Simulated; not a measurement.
# Ionisation of Ho³⁺: one atom, several choices of relativity, part 2 of 2

Aim: the ionisation energy of Ho³⁺ ([Xe] 4f10) to Ho⁴⁺ ([Xe] 4f9) for each choice of relativity, and which comes nearest the tabulated value.

The radial solver; Kohn-Sham, PBE, spin-unpolarised, spherical densities. In the logs a row gives level, spin channel, occupation and eigenvalue; Etot, Ekin, Encl (electron-nucleus), Eh (Hartree) and Exc are energies, all in hartree; err is the last residual, it the number of iterations. Earlier steps stand in the parts before.

**12. Dirac, 2j+1 shares, finite nucleus: Ho³⁺**

Settings of this run:

```text
Z 67
configuration [Xe] 4f10 6s0 5d0
relativity Dirac
functional pbe,pbe
spin unpolarised
j_filling average
nucleus finite rms 5.2022 fm
c 137.035999084
```

What it wrote:

```text
1s1/2   1   2.0000       -2037.97200944
2s1/2   1   2.0000        -341.71530135
2p1/2   1   2.0000        -325.32325494
2p3/2   1   4.0000        -293.83402178
3s1/2   1   2.0000         -77.27974849
3p1/2   1   2.0000         -70.10092614
3p3/2   1   4.0000         -63.52435083
3d3/2   1   4.0000         -51.20533131
3d5/2   1   6.0000         -49.76864833
4s1/2   1   2.0000         -16.24156603
4p1/2   1   2.0000         -13.38848821
4p3/2   1   4.0000         -11.90943528
4d3/2   1   4.0000          -7.20833057
4d5/2   1   6.0000          -6.93914208
4f5/2   1   4.2857          -1.30935834
4f7/2   1   5.7143          -1.27080831
5s1/2   1   2.0000          -2.93965864
5p1/2   1   2.0000          -2.14530798
5p3/2   1   4.0000          -1.94291727
6s1/2   1   0.0000          -0.85894785
5d3/2   1   0.0000          -0.92634010
5d5/2   1   0.0000          -0.90782928
Etot -12625.647181795042
Ekin 13889.557094592828
Encl -31107.50995349311
Eh 4863.068390704367
Exc -270.76271359912994
err 1.1880683111239031e-08
it 14
```

Highest occupied level: 4f7/2 at -34.580 eV.

**13. Dirac, 2j+1 shares, finite nucleus: Ho⁴⁺**

Settings, as their differences from step 12:

```diff
@@ -1,3 +1,3 @@
 Z 67
-configuration [Xe] 4f10 6s0 5d0
+configuration [Xe] 4f9
 relativity Dirac
```

What it wrote:

```text
1s1/2   1   2.0000       -2038.75155240
2s1/2   1   2.0000        -342.52115438
2p1/2   1   2.0000        -326.12366744
2p3/2   1   4.0000        -294.63710566
3s1/2   1   2.0000         -78.11878058
3p1/2   1   2.0000         -70.93826769
3p3/2   1   4.0000         -64.36305519
3d3/2   1   4.0000         -52.04048395
3d5/2   1   6.0000         -50.60444733
4s1/2   1   2.0000         -17.05694267
4p1/2   1   2.0000         -14.20098164
4p3/2   1   4.0000         -12.71509748
4d3/2   1   4.0000          -8.00587294
4d5/2   1   6.0000          -7.73416694
4f5/2   1   3.8571          -2.06524898
4f7/2   1   5.1429          -2.02412486
5s1/2   1   2.0000          -3.56808961
5p1/2   1   2.0000          -2.74352651
5p3/2   1   4.0000          -2.52162980
Etot -12623.990136670896
Ekin 13888.31355665866
Encl -31055.794426192937
Eh 4813.371178840759
Exc -269.88044597738
err 4.617531025424138e-09
it 14
```

Δ-SCF with Dirac, 2j+1 shares, finite nucleus: 45.090 eV.

**14. Dirac, c × 1.5: Ho³⁺**

Settings of this run:

```text
Z 67
configuration [Xe] 4f10 6s0 5d0
relativity Dirac
functional pbe,pbe
spin unpolarised
j_filling average
nucleus point
c 205.554
```

What it wrote:

```text
1s1/2   1   2.0000       -1959.88777034
2s1/2   1   2.0000        -321.31247509
2p1/2   1   2.0000        -306.23778384
2p3/2   1   4.0000        -293.45165017
3s1/2   1   2.0000         -72.45702560
3p1/2   1   2.0000         -65.74555195
3p3/2   1   4.0000         -63.09214907
3d3/2   1   4.0000         -51.01143804
3d5/2   1   6.0000         -50.37569464
4s1/2   1   2.0000         -15.06865199
4p1/2   1   2.0000         -12.39439828
4p3/2   1   4.0000         -11.80266665
4d3/2   1   4.0000          -7.17252837
4d5/2   1   6.0000          -7.05384143
4f5/2   1   4.2857          -1.39142584
4f7/2   1   5.7143          -1.37343756
5s1/2   1   2.0000          -2.76127581
5p1/2   1   2.0000          -2.02458198
5p3/2   1   4.0000          -1.94408624
6s1/2   1   0.0000          -0.82804870
5d3/2   1   0.0000          -0.93443977
5d5/2   1   0.0000          -0.92606832
Etot -12298.624820394783
Ekin 12783.52737511597
Encl -29610.70115001421
Eh 4791.710063710159
Exc -263.16110920670076
err 5.3168710610229054e-09
it 14
```

4f7/2 is the highest filled level (-37.373 eV).

**15. Dirac, c × 1.5: Ho⁴⁺**

Settings, as their differences from step 14:

```diff
@@ -1,3 +1,3 @@
 Z 67
-configuration [Xe] 4f10 6s0 5d0
+configuration [Xe] 4f9
 relativity Dirac
```

What it wrote:

```text
1s1/2   1   2.0000       -1960.68921136
2s1/2   1   2.0000        -322.14202229
2p1/2   1   2.0000        -307.06172071
2p3/2   1   4.0000        -294.27676489
3s1/2   1   2.0000         -73.32041091
3p1/2   1   2.0000         -66.60740031
3p3/2   1   4.0000         -63.95450772
3d3/2   1   4.0000         -51.87021201
3d5/2   1   6.0000         -51.23475997
4s1/2   1   2.0000         -15.89837880
4p1/2   1   2.0000         -13.22063325
4p3/2   1   4.0000         -12.62558562
4d3/2   1   4.0000          -7.98663480
4d5/2   1   6.0000          -7.86673053
4f5/2   1   3.8571          -2.16525346
4f7/2   1   5.1429          -2.14610394
5s1/2   1   2.0000          -3.38277316
5p1/2   1   2.0000          -2.61431148
5p3/2   1   4.0000          -2.52547375
Etot -12296.864314410097
Ekin 12781.977739946324
Encl -29557.489688468057
Eh 4740.891637131148
Exc -262.2440030195129
err 1.131378744881987e-08
it 14
```

Dirac, c × 1.5 gives an ionisation energy of 47.906 eV.

**16. Dirac, c × 0.85: Ho³⁺**

Settings of this run:

```text
Z 67
configuration [Xe] 4f10 6s0 5d0
relativity Dirac
functional pbe,pbe
spin unpolarised
j_filling average
nucleus point
c 116.4806
```

What it wrote:

```text
1s1/2   1   2.0000       -2100.89158066
2s1/2   1   2.0000        -358.27961328
2p1/2   1   2.0000        -340.65477387
2p3/2   1   4.0000        -293.96209240
3s1/2   1   2.0000         -81.17620767
3p1/2   1   2.0000         -73.58969948
3p3/2   1   4.0000         -63.79422726
3d3/2   1   4.0000         -51.30977088
3d5/2   1   6.0000         -49.31729269
4s1/2   1   2.0000         -17.19890498
4p1/2   1   2.0000         -14.19570856
4p3/2   1   4.0000         -11.97976711
4d3/2   1   4.0000          -7.23045068
4d5/2   1   6.0000          -6.85620111
4f5/2   1   4.2857          -1.25333283
4f7/2   1   5.7143          -1.20190616
5s1/2   1   2.0000          -3.09046618
5p1/2   1   2.0000          -2.24760404
5p3/2   1   4.0000          -1.94246043
6s1/2   1   0.0000          -0.88470383
5d3/2   1   0.0000          -0.92142945
5d5/2   1   0.0000          -0.89614404
Etot -12885.784693468197
Ekin 14861.396381746526
Encl -32388.119566921057
Eh 4917.934929468883
Exc -276.99643776254953
err 1.2664203031881114e-08
it 15
```

4f7/2 is the highest filled level (-32.706 eV).

**17. Dirac, c × 0.85: Ho⁴⁺**

Settings, as their differences from step 16:

```diff
@@ -1,3 +1,3 @@
 Z 67
-configuration [Xe] 4f10 6s0 5d0
+configuration [Xe] 4f9
 relativity Dirac
```

What it wrote:

```text
1s1/2   1   2.0000       -2101.65466595
2s1/2   1   2.0000        -359.06762582
2p1/2   1   2.0000        -341.43749160
2p3/2   1   4.0000        -294.74851752
3s1/2   1   2.0000         -81.99658475
3p1/2   1   2.0000         -74.40830174
3p3/2   1   4.0000         -64.61491515
3d3/2   1   4.0000         -52.12696364
3d5/2   1   6.0000         -50.13536392
4s1/2   1   2.0000         -18.00215048
4p1/2   1   2.0000         -14.99645702
4p3/2   1   4.0000         -12.77172902
4d3/2   1   4.0000          -8.01481032
4d5/2   1   6.0000          -7.63730564
4f5/2   1   3.8571          -1.99538419
4f7/2   1   5.1429          -1.94043525
5s1/2   1   2.0000          -3.72295531
5p1/2   1   2.0000          -2.85120159
5p3/2   1   4.0000          -2.51838588
Etot -12884.19845297025
Ekin 14860.359774528235
Encl -32337.527664320594
Eh 4869.1101370728675
Exc -276.14070025075796
err 5.996244146671294e-09
it 15
```

Dirac, c × 0.85 gives an ionisation energy of 43.164 eV.

**18. Dirac, c × 2: Ho³⁺**

Settings of this run:

```text
Z 67
configuration [Xe] 4f10 6s0 5d0
relativity Dirac
functional pbe,pbe
spin unpolarised
j_filling average
nucleus point
c 274.072
```

What it wrote:

```text
1s1/2   1   2.0000       -1935.05680242
2s1/2   1   2.0000        -314.91564812
2p1/2   1   2.0000        -300.25896727
2p3/2   1   4.0000        -293.27599377
3s1/2   1   2.0000         -70.94098049
3p1/2   1   2.0000         -64.37854168
3p3/2   1   4.0000         -62.93264561
3d3/2   1   4.0000         -50.93459405
3d5/2   1   6.0000         -50.57764731
4s1/2   1   2.0000         -14.70328072
4p1/2   1   2.0000         -12.08605160
4p3/2   1   4.0000         -11.76454765
4d3/2   1   4.0000          -7.15934958
4d5/2   1   6.0000          -7.09279596
4f5/2   1   4.2857          -1.42040513
4f7/2   1   5.7143          -1.41012371
5s1/2   1   2.0000          -2.70709709
5p1/2   1   2.0000          -1.98828598
5p3/2   1   4.0000          -1.94460719
6s1/2   1   0.0000          -0.81856612
5d3/2   1   0.0000          -0.93747843
5d5/2   1   0.0000          -0.93274279
Etot -12194.286551547377
Ekin 12452.98439656654
Encl -29154.971575121323
Eh 4768.491647712911
Exc -260.7910207055086
err 5.674926804065594e-09
it 15
```

Highest occupied level: 4f7/2 at -38.371 eV.

**19. Dirac, c × 2: Ho⁴⁺**

Settings, as their differences from step 18:

```diff
@@ -1,3 +1,3 @@
 Z 67
-configuration [Xe] 4f10 6s0 5d0
+configuration [Xe] 4f9
 relativity Dirac
```

What it wrote:

```text
1s1/2   1   2.0000       -1935.86547970
2s1/2   1   2.0000        -315.75301472
2p1/2   1   2.0000        -301.09066950
2p3/2   1   4.0000        -294.10835610
3s1/2   1   2.0000         -71.81228230
3p1/2   1   2.0000         -65.24836536
3p3/2   1   4.0000         -63.80273727
3d3/2   1   4.0000         -51.80110178
3d5/2   1   6.0000         -51.44431929
4s1/2   1   2.0000         -15.53727268
4p1/2   1   2.0000         -12.91633720
4p3/2   1   4.0000         -12.59291735
4d3/2   1   4.0000          -7.97867857
4d5/2   1   6.0000          -7.91142194
4f5/2   1   3.8571          -2.20004172
4f7/2   1   5.1429          -2.18910395
5s1/2   1   2.0000          -3.32595037
5p1/2   1   2.0000          -2.57494225
5p3/2   1   4.0000          -2.52663666
Etot -12192.489532500373
Ekin 12451.325870723806
Encl -29101.265506904405
Eh 4717.312615516634
Exc -259.8625118364076
err 2.241080754996723e-09
it 15
```

Δ-SCF with Dirac, c × 2: 48.899 eV.

**20. All runs together**

What follows sums up all 2 parts.

| relativity | E(Ho³⁺) (hartree) | Δ-SCF (eV) | −ε(HOMO) (eV) | <r> HOMO (bohr) | error (eV) |
| --- | --- | --- | --- | --- | --- |
| non-relativistic | -12066.9395 | 50.181 | 39.668 | 0.7541 | +7.66 |
| scalar-relativistic | -12614.7279 | 45.204 | 35.090 | 0.7854 | +2.68 |
| Dirac, 2j+1 shares | -12626.8419 | 45.088 | 34.579 | 0.7914 | +2.57 |
| Dirac, low j first | -12626.9079 | 44.490 | 34.460 | 0.7925 | +1.97 |
| scalar-relativistic, finite nucleus | -12613.5414 | 45.206 | 35.091 | 0.7854 | +2.69 |
| Dirac, 2j+1 shares, finite nucleus | -12625.6472 | 45.090 | 34.580 | 0.7914 | +2.57 |
| Dirac, c × 1.5 | -12298.6248 | 47.906 | 37.373 | 0.7695 | +5.39 |
| Dirac, c × 0.85 | -12885.7847 | 43.164 | 32.706 | 0.8085 | +0.64 |
| Dirac, c × 2 | -12194.2866 | 48.899 | 38.371 | 0.7626 | +6.38 |

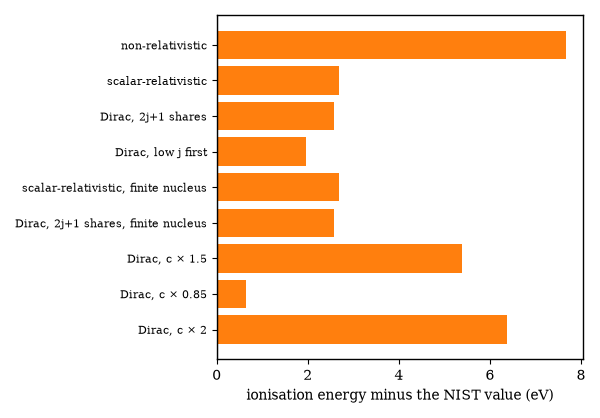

Each choice against the tabulated value.

**Reading.** The NIST Atomic Spectra Database lists 42.5 eV (semi-empirical). Nearest is Dirac, low j first (+1.97 eV off), farthest non-relativistic (+7.66 eV). Runs with a scaled speed of light are not ranked. The ionisation energies span 7.02 eV, the total energies of Ho³⁺ 22282 eV (scaled speeds of light included): most of the change in the total cancels in the difference. From the non-relativistic level to Dirac, 2j+1 shares, finite nucleus the 1s level goes from -51834 to -55456 eV and the ionisation energy moves by -5.09 eV. Levels marked c × scale the speed of light and are no model of nature. Spin polarisation and multiplet splitting of open shells are left out at every level.

Time and hardware: 18 timed runs behind this took 0.15 to 0.25 s of wall time each (median 0.21 s), on one thread (processor not recorded).
